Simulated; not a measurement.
# Charge states of O_i in K₂MoO₄

An O interstitial, placed in a void with 6 neighbours (O_i) in K₂MoO₄ (C2/m), in a supercell of 56 atoms. The energies are PBEsol results of an electronic-structure code. Formation energies are given with chemical potentials of the pure elements. For O this is the O-rich limit, where the defect costs the least; other conditions shift all charge states alike. Each straight piece belongs to one charge state, whose charge is the slope; dots mark the transition levels.

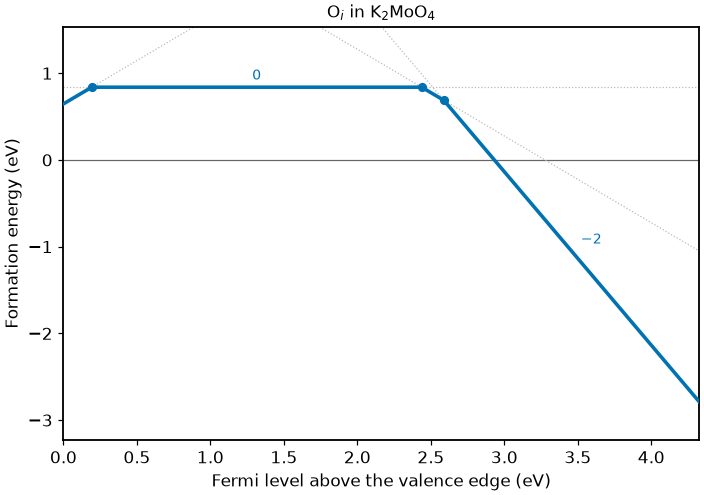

## Exercises

1. Which charge state is the lowest with the Fermi level 3.5 eV above the valence edge, and what does the defect cost there?
2. Where is the level ε(0/−1)?
3. Does it act as a donor or an acceptor when the Fermi level is in the middle of the gap?

## Answers

1. −2, at −1.14 eV.
2. 2.44 eV above the valence edge, which is 1.89 eV below the conduction edge.
3. Neither: it is neutral there.

Levels within about 0.2 eV of a band edge can't be told from shallow ones in a cell of 56 atoms. Where a line runs below zero the crystal would take up the defect until the Fermi level has moved. Charge states from +1 to −2 were run. Only this site was run; in some charge states another one may be lower. Charged states carry corrections for the periodic images and the potential's zero, of up to 0.77 eV. PBEsol gives a gap of 4.33 eV, probably less than the measured one, and it can misplace deep levels by an eV or more. The host's structure is taken as given; whether K₂MoO₄ has it at room conditions isn't tested.

Unless a measurement is named, the values are calculated.

Measured cost of this study's runs, whether or not they are used above, all on 4 threads of Arm Neoverse V2, shared host:

| run | level | formula | atoms | charge | k-mesh | cutoff | runs | wall time |
| --- | --- | --- | --- | --- | --- | --- | --- | --- |
| cell relaxation | PBEsol | K2MoO4 | 14 | 0 | 5×5×4 | 420 eV | 1 | 40 s |
| DFPT phonons | PBEsol | K2MoO4 | 14 | 0 | 5×5×4 | 420 eV | 1 | 12 min |
| SCF | PBEsol | K2MoO4 | 14 | 0 | 5×5×4 | 420 eV | 1 | 5.1 s |
| SCF | PBEsol | K2MoO4 | 56 | 0 | 1×1×1 | 420 eV | 1 | 4.9 s |
| relaxation of atoms | PBEsol | K2MoO4 | 56 | 0 | 1×1×1 | 420 eV | 2 | 10 to 79 s each |
| relaxation of atoms | PBEsol | K16Mo8O33 | 57 | -2 to 0 | 1×1×1 | 420 eV | 2 | 98 s to 2.5 min each |
| relaxation of atoms | PBEsol, spin-polarised | K16Mo8O33 | 57 | -2 to +1 | 1×1×1 | 420 eV | 4 | 5.7 to 11 min each |
| relaxation of atoms | PBEsol | K2MoO4 | 28 | 0 | 1×1×2 | 420 eV | 1 | 6.2 s |
| SCF and bands | PBEsol | K2MoO4 | 14 | 0 | 5×5×4 | 420 eV | 2 | 31 s each |
| SCF, from a saved state | PBEsol | K16Mo8O33 | 57 | -2 to 0 | 2×2×2 | 420 eV | 6 | 66 s to 1.9 min each |
| SCF and fields at the nuclei, from a saved state | PBEsol, spin-polarised | K16Mo8O33 | 57 | -2 to +1 | 2×2×2 | 420 eV | 4 | 2.3 to 3 min each |
| SCF | PBEsol | K2MoO4 | 28 | 0 | 2×2×4 | 420 eV | 1 | 15 s |
| place-levels (post-processing) | PBEsol | K16Mo8O33 | 57 | 0 | – | – | 1 | 0.52 s |

Each time is that of one step. Some steps read the files of earlier runs, which need not all be listed here.
